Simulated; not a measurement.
# GeSi₆: single-point calculation (part 1 of 2)

System: GeSi₆ (slab, 7 atoms in the cell).
Method: DFT, PBE, plane waves, PAW, spin-polarised.

The structure derives from an entry of the Crystallography Open Database. Figures and captions count atoms from 1; the log counts them from 0 in places.

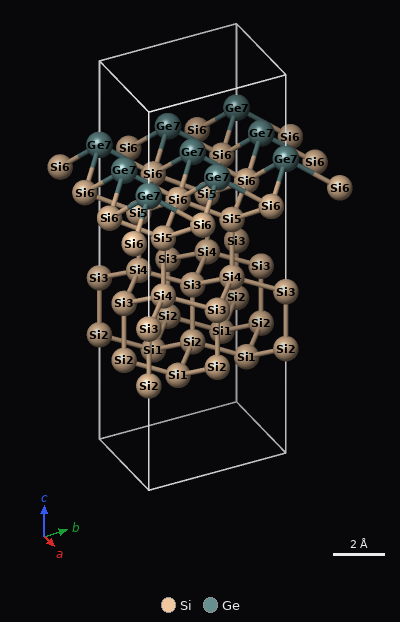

**Figure 1.** The structure as given in the input (ball-and-stick view of the 2 × 2 repeat of the cell, with the vacuum cut short, seen slightly off an axis; bonded neighbours outside the cell are drawn too; atoms are numbered from 1 in the order of the input). Near neighbours in the crystal (not all of them lie inside the picture): Si has 3 Si at 2.35 Å; Si has 4 Si at 2.34 to 2.43 Å; Si has 3 Ge at 2.60 Å and 3 Si at 2.43 Å; Ge has 3 Si at 2.60 Å.

## Input
```yaml
crystal:
  lattice:
    - [3.8417168269, 0.0, 0.0]
    - [-1.9208584135, 3.3270243663, 0.0]
    - [0.0, 0.0, 26.0576844717]
  atoms:
    - { symbol: Si, position: [0.3333333333, 0.6666666667, 0.3261993601] }
    - { symbol: Si, position: [0.0, 0.0, 0.3562936366] }
    - { symbol: Si, position: [0.0, 0.0, 0.4465764664] }
    - { symbol: Si, position: [0.6666666667, 0.3333333333, 0.4757292024] }
    - { symbol: Si, position: [0.6666666667, 0.3333333333, 0.5674015229] }
    - { symbol: Si, position: [0.3333333333, 0.6666666667, 0.6052548476] }
    - { symbol: Ge, position: [0.0, 0.0, 0.6576425608], spin: 2.0 }
basis:
  ecutwfc: 420
kpoints:
  mp_grid: { grid: [9, 9, 1] }
hamiltonian:
  xc: pbe
scf:
  occupations: { method: gaussian, width: 0.05 }
  mixing: { algorithm: broyden, beta: 0.3, ndim: 8 }
output:
  forces: true
  eigenvalues: true
magnetization:
  spin_polarized: true
efield:
  axis: 3
  dipole_correction: true
  ramp_width: 0.04
```

Command:
```bash
dft run input.yaml --threads 1 --pin off --max-ram 2560MiB --backend cpu --events-out ev --progress --plain --runs-dir out
```

## Output
```
Engine: dft, aarch64-unknown-linux-gnu
Pseudopotentials: kind: paw
Pseudopotential: Si, paw, valence charge 4, recommended cutoff 420 eV (normal), Si.paw
Pseudopotential: Ge, paw, valence charge 14, recommended cutoff 420 eV (normal), Ge.paw
Functional definition: PBE
  parameter kappa = 0.804
  parameter beta = 0.06672455060314922
  exchange = pbe_x(kappa = kappa, mu = beta*pi^2/3)
  correlation = pbe_c(beta = beta)
Crystal: 7 atoms, lattice volume = 333.056 Å³
Basis set: ecut = 420 eV, 6519 PW (Γ), exchange–correlation on 54×54×360 points (8 copies of the dense FFT grid, shifted against one another)
Bands: 27, of which v1, the nominal top of the filled ones, is band 19 counted from 1 (18 counted from 0)
Symmetry: 6 space group operations
k-points: 12 of 81 (time reversal used)
Non-local potential: Si, projectors of the file, l = 0: 2, l = 1: 2, l = 2: 2
Non-local potential: Ge, projectors of the file, l = 0: 2, l = 1: 2, l = 2: 3, l = 3: 1
PAW form: soft (Blöchl's): semilocal exchange-correlation on the pseudo side does not see the compensation charge
PAW one-centre angular grid: Si, 110 points (default); XC on 64 Gauss nodes
PAW one-centre angular grid: Ge, 590 points (default); XC on 64 Gauss nodes
Initial density: superposition of atomic densities (neutral atoms: chi_scale 0, normalization atom)
Starting moments: Σ|m| = 2 μB on 1 of 7 sites
Initial wavefunctions: pseudopotential atomic-orbital guess
Functional: x = pbe(κ = 0.804, μ = 0.2195149727645171), c = pbe(β = 0.06672455060314922)
```

Run time: the run behind this (7 atoms in its input) took 49 s (wall time) on one thread of Arm Neoverse V2, with a peak memory of 0.56 GiB. The host was shared, so the time is rough. The program was a development build.
